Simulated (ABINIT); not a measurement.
## Run report: TiBr2, optical-spectrum calculation (part 1 of 2)

TiBr2 (P-3m1, 3 atoms in the cell), computed with Kohn-Sham DFT of a periodic cell, LDA, PseudoDojo NC SR LDA v0.4.1 standard, no spin polarisation (ABINIT 10.8.3).

The structure derives from an entry of the Crystallography Open Database.

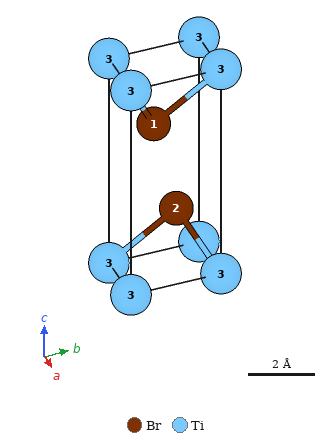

*The structure as given in the input (ball-and-stick view of the cell of the calculation, seen slightly off an axis; atoms are numbered from 1 in the order of the input). An atom can appear more than once, as a periodic image.*

Near neighbours in the periodic cell (some may lie outside the picture): Br has 3 Ti at 2.65 Å; Ti has 6 Br at 2.65 Å.

Input file:
```
# Datasets
ndtset 3

# Pseudopotentials
pp_dirpath "./"
pseudos "Br.upf, Ti.upf"

# Structure
acell 6.8578161063 6.8578161062 12.2681020011
rprim
     1.0000000000     0.0000000000     0.0000000000
    -0.5000000000     0.8660254038     0.0000000000
     0.0000000000     0.0000000000     1.0000000000
ntypat 2
znucl 35 22
natom 3
typat 1 1 2
xred
            2/3            1/3            3/4
            1/3            2/3            1/4
            0.0            0.0            0.0

# Plane-wave basis
ecut 35.0

# k points
ngkpt 8 8 4
nshiftk 1
shiftk 0.0 0.0 0.5
istwfk *1

# Exchange and correlation
ixc 7

# Bands and occupations
occopt 3
tsmear 0.05 eV

# SCF cycle
nstep 80

# Output
iomode 3
prteig 0
prtebands 0

# Dataset 1: ground state
nband1 17
tolvrs1 1.0e-12
prtden1 1
prtwf1 0
kptopt1 1

# Dataset 2: empty bands at fixed density
iscf2 -3
getden2 1
nband2 29
nbdbuf2 4
tolwfr2 1.0e-12
nstep2 120
prtden2 0
kptopt2 1

# Dataset 3: wave functions and velocity matrix elements in the full zone
optdriver3 8
wfk_task3 "wfk_optics_fullbz"
getwfk3 2
nband3 25
kptopt3 1
prtevk3 1
inclvkb3 2
```

File optic.abi:
```
&FILES
 ddkfile_1 = 'runo_DS3_1_EVK.nc',
 ddkfile_2 = 'runo_DS3_2_EVK.nc',
 ddkfile_3 = 'runo_DS3_3_EVK.nc',
 wfkfile = 'runo_DS3_WFK.nc'
/
&PARAMETERS
 broadening = 0.001837,
 domega = 0.002,
 maxomega = 0.8,
 scissor = 0.000000,
 tolerance = 0.002
/
&COMPUTATIONS
 num_lin_comp = 2,
 lin_comp = 11,33,
 num_nonlin_comp = 0
/
```

Machine: 1 thread of AMD EPYC (Zen 5), 32 GiB of memory available, shared host.

Command:
```bash
abinit run.abi > log 2>&1
optic optic.abi > optic.log 2>&1
```

Output:
```
.Version 10.8.3 of ABINIT
 DATASET    1 : space group P-3 m 1 (#164); Bravais hP (primitive hexag.)
================================================================================
 Values of the parameters that define the memory need for DATASET  1.
     intxc =       0    ionmov =       0      iscf =       7    lmnmax =       6
     lnmax =       6     mgfft =      72  mpssoang =       3    mqgrid =    3268
     natom =       3  nloc_mem =       1    nspden =       1   nspinor =       1
    nsppol =       1      nsym =      12    n1xccc =    2501    ntypat =       2
    occopt =       3   xclevel =       1
       mpw =        4964          nfft =      115200          nkpt =          30
================================================================================
================================================================================

 DATASET    2 : space group P-3 m 1 (#164); Bravais hP (primitive hexag.)
================================================================================
 Values of the parameters that define the memory need for DATASET  2.
     intxc =       0    ionmov =       0      iscf =      -3    lmnmax =       6
     lnmax =       6     mgfft =      72  mpssoang =       3    mqgrid =    3268
     natom =       3  nloc_mem =       1    nspden =       1   nspinor =       1
    nsppol =       1      nsym =      12    n1xccc =    2501    ntypat =       2
    occopt =       3   xclevel =       1
       mpw =        4964          nfft =      115200          nkpt =          30
================================================================================
================================================================================

 DATASET    3 : space group P-3 m 1 (#164); Bravais hP (primitive hexag.)
================================================================================
 Values of the parameters that define the memory need for DATASET  3.
     intxc =       0    ionmov =       0      iscf =       7    lmnmax =       6
     lnmax =       6     mgfft =      72  mpssoang =       3    mqgrid =    3268
     natom =       3  nloc_mem =       1    nspden =       1   nspinor =       1
    nsppol =       1      nsym =      12    n1xccc =    2501    ntypat =       2
    occopt =       3   xclevel =       1
       mpw =        4964          nfft =      115200          nkpt =          30
================================================================================
================================================================================

--------------------------------------------------------------------------------
------------- Echo of variables that govern the present computation ------------
--------------------------------------------------------------------------------
 -outvars: echo values of preprocessed input variables --------
            acell      6.8578161063E+00  6.8578161062E+00  1.2268102001E+01 Bohr
              amu      7.99040000E+01  4.78800000E+01
             ecut      3.50000000E+01 Hartree
           getden1          0
           getden2          1
           getden3          0
           getwfk1          0
           getwfk2          0
           getwfk3          2
             iscf1          7
             iscf2         -3
             iscf3          7
              ixc           7
           jdtset        1    2    3
         kptrlatt        8    0    0      0    8    0      0    0    4
          kptrlen      4.90724080E+01
            natom           3
            nband1         17
            nband2         29
            nband3         25
           nbdbuf1          0
           nbdbuf2          4
           nbdbuf3          0
           ndtset           3
            ngfft          40      40      72
             nkpt          30
            nstep1         80
            nstep2        120
            nstep3         80
             nsym          12
           ntypat           2
           occopt           3
        optdriver1          0
        optdriver2          0
        optdriver3          8
           prtden1          1
           prtden2          0
           prtden3          1
        prtebands           0
           prteig           0
           prtevk1          0
           prtevk2          0
           prtevk3          1
            prtwf1          0
            prtwf2          1
            prtwf3          1
            rprim      1.0000000000E+00  0.0000000000E+00  0.0000000000E+00
                      -5.0000000000E-01  8.6602540380E-01  0.0000000000E+00
                       0.0000000000E+00  0.0000000000E+00  1.0000000000E+00
           shiftk      0.00000000E+00  0.00000000E+00  5.00000000E-01
          spgroup         164
           tolvrs1     1.00000000E-12
           tolvrs2     0.00000000E+00
           tolvrs3     0.00000000E+00
           tolwfr1     0.00000000E+00
           tolwfr2     1.00000000E-12
           tolwfr3     0.00000000E+00
           tsmear      1.83746611E-03 Hartree
            typat      1  1  2
         wfk_task1          0
         wfk_task2          0
         wfk_task3          7
           xangst      1.8144999988E+00  1.0476020627E+00  4.8689999967E+00
                       1.7639252995E-11  2.0952041255E+00  1.6229999989E+00
                       0.0000000000E+00  0.0000000000E+00  0.0000000000E+00
            xcart      3.4289080532E+00  1.9796809875E+00  9.2010765008E+00
                       3.3333357226E-11  3.9593619750E+00  3.0670255003E+00
                       0.0000000000E+00  0.0000000000E+00  0.0000000000E+00
             xred      6.6666666667E-01  3.3333333333E-01  7.5000000000E-01
                       3.3333333333E-01  6.6666666667E-01  2.5000000000E-01
                       0.0000000000E+00  0.0000000000E+00  0.0000000000E+00
            znucl       35.00000   22.00000

================================================================================

 chkinp: Checking input parameters for consistency, jdtset=   1.

 chkinp: Checking input parameters for consistency, jdtset=   2.

 chkinp: Checking input parameters for consistency, jdtset=   3.

================================================================================
== DATASET  1 ==================================================================

--- !DatasetInfo
iteration_state: {dtset: 1, }
dimensions: {natom: 3, nkpt: 30, mband: 17, nsppol: 1, nspinor: 1, nspden: 1, mpw: 4964, }
cutoff_energies: {ecut:  35.0, pawecutdg:  -1.0, }
electrons: {nelect:   2.60000000E+01, charge:   0.00000000E+00, occopt:   3.00000000E+00, tsmear:   1.83746611E-03, }
meta: {optdriver: 0, ionmov: 0, optcell: 0, iscf: 7, paral_kgb: 0, }
...

 Exchange-correlation functional for the present dataset will be:
  LDA: Perdew-Wang 92 LSD fit to Ceperley-Alder data - ixc=7
  J.P.Perdew and Y.Wang, PRB 45, 13244 (1992)

 Real(R)+Recip(G) space primitive vectors, cartesian coordinates (Bohr,Bohr^-1):
 R(1)=  6.8578161  0.0000000  0.0000000  G(1)=  0.1458190  0.0841886  0.0000000
 R(2)= -3.4289081  5.9390430  0.0000000  G(2)=  0.0000000  0.1683773  0.0000000
 R(3)=  0.0000000  0.0000000 12.2681020  G(3)=  0.0000000  0.0000000  0.0815122
 Unit cell volume ucvol=  4.9966586E+02 bohr^3
 Angles (23,13,12)=  9.00000000E+01  9.00000000E+01  1.20000000E+02 degrees

 getcut: wavevector=  0.0000  0.0000  0.0000  ngfft=  40  40  72
         ecut(hartree)=     35.000   => boxcut(ratio)=   2.19016

--- Pseudopotential description ------------------------------------------------
- pspini: atom type   1  psp file is ./Br.upf
  35.00000   7.00000  180309                  znucl, zion, pspdat
12 -1012 2 -1 1084                            pspcod,pspxc,lmax,lloc,mmax
     nproj     2     2     2

- pspini: atom type   2  psp file is ./Ti.upf
  22.00000  12.00000  180309                  znucl, zion, pspdat
12 -1012 2 -1 1568                            pspcod,pspxc,lmax,lloc,mmax
     nproj     2     2     2

   9.18507876E+02                                ecore*ucvol(ha*bohr**3)
--------------------------------------------------------------------------------

================================================================================

--- !BeginCycle
iteration_state: {dtset: 1, }
solver: {iscf: 7, nstep: 80, nline: 4, wfoptalg: 0, }
tolerances: {tolvrs: 1.00E-12, }
...

     iter   Etot(hartree)      deltaE(h)  residm     vres2
 ETOT  1  -90.882242031453    -9.088E+01 1.037E-01 1.138E+02
 ETOT  2  -90.745910736699     1.363E-01 1.097E-01 3.059E+03
 ETOT  3  -90.989808119001    -2.439E-01 4.773E-02 4.570E+02
 ETOT  4  -91.026825473116    -3.702E-02 2.927E-02 2.054E+01
 ETOT  5  -91.027623760073    -7.983E-04 9.240E-03 3.316E+00
 ETOT  6  -91.027961550431    -3.378E-04 3.062E-03 1.873E-01
 ETOT  7  -91.027991168246    -2.962E-05 3.127E-03 1.513E-02
 ETOT  8  -91.027996477524    -5.309E-06 5.210E-03 2.008E-03
 ETOT  9  -91.027998815367    -2.338E-06 3.644E-03 2.702E-04
 ETOT 10  -91.027999792071    -9.767E-07 4.502E-03 7.637E-06
 ETOT 11  -91.028000164604    -3.725E-07 1.047E-03 2.350E-07
 ETOT 12  -91.028000291957    -1.274E-07 1.738E-03 8.814E-08
 ETOT 13  -91.028000332626    -4.067E-08 3.697E-04 8.928E-09
 ETOT 14  -91.028000344899    -1.227E-08 5.779E-04 3.197E-08
 ETOT 15  -91.028000348519    -3.620E-09 1.237E-04 2.930E-09
 ETOT 16  -91.028000349572    -1.053E-09 1.689E-04 6.641E-10
 ETOT 17  -91.028000349881    -3.093E-10 3.768E-05 1.550E-09
 ETOT 18  -91.028000349974    -9.240E-11 5.511E-05 3.540E-10
 ETOT 19  -91.028000349995    -2.132E-11 1.294E-05 2.415E-10
 ETOT 20  -91.028000350003    -8.129E-12 2.004E-05 4.865E-11
 ETOT 21  -91.028000350008    -5.130E-12 4.770E-06 2.730E-11
 ETOT 22  -91.028000350008     3.695E-13 7.532E-06 8.502E-14

 At SCF step   22       vres2   =  8.50E-14 < tolvrs=  1.00E-12 =>converged.

 Cartesian components of stress tensor (hartree/bohr^3)
  sigma(1 1)=  2.53350655E-04  sigma(3 2)=  0.00000000E+00
  sigma(2 2)=  2.53350655E-04  sigma(3 1)=  0.00000000E+00
  sigma(3 3)=  1.55959379E-04  sigma(2 1)= -3.31051638E-14

--- !ResultsGS
iteration_state: {dtset: 1, }
comment   : Summary of ground state results
lattice_vectors:
- [  6.8578161,   0.0000000,   0.0000000, ]
- [ -3.4289081,   5.9390430,   0.0000000, ]
- [  0.0000000,   0.0000000,  12.2681020, ]
lattice_lengths: [   6.85782,    6.85782,   12.26810, ]
lattice_angles: [ 90.000,  90.000, 120.000, ] # degrees, (23, 13, 12)
lattice_volume:   4.9966586E+02
convergence: {deltae:  3.695E-13, res2:  8.502E-14, residm:  7.532E-06, diffor: null, }
etotal    :  -9.10280004E+01
entropy   :   0.00000000E+00
fermie    :   2.14065516E-01
cartesian_stress_tensor: # hartree/bohr^3
- [  2.53350655E-04,  -3.31051638E-14,   0.00000000E+00, ]
- [ -3.31051638E-14,   2.53350655E-04,   0.00000000E+00, ]
- [  0.00000000E+00,   0.00000000E+00,   1.55959379E-04, ]
pressure_GPa:  -6.4987E+00
xred      :
- [  6.6667E-01,   3.3333E-01,   7.5000E-01, Br]
- [  3.3333E-01,   6.6667E-01,   2.5000E-01, Br]
- [  0.0000E+00,   0.0000E+00,   0.0000E+00, Ti]
cartesian_forces: # hartree/bohr
- [ -5.23518504E-29,  -1.05788742E-28,   9.72504713E-03, ]
- [  2.61759252E-29,   3.02253549E-29,  -9.72504713E-03, ]
- [  2.61759252E-29,   7.55633873E-29,  -0.00000000E+00, ]
force_length_stats: {min:   7.99687725E-29, max:   9.72504713E-03, mean:   6.48336475E-03, }
...

 Integrated electronic density in atomic spheres:
```

Timing: the ABINIT run behind this (3 atoms in its input) took 3.5 min of wall time on one thread of AMD EPYC 9R45 (Zen 5). The machine was shared, so the time is rough.
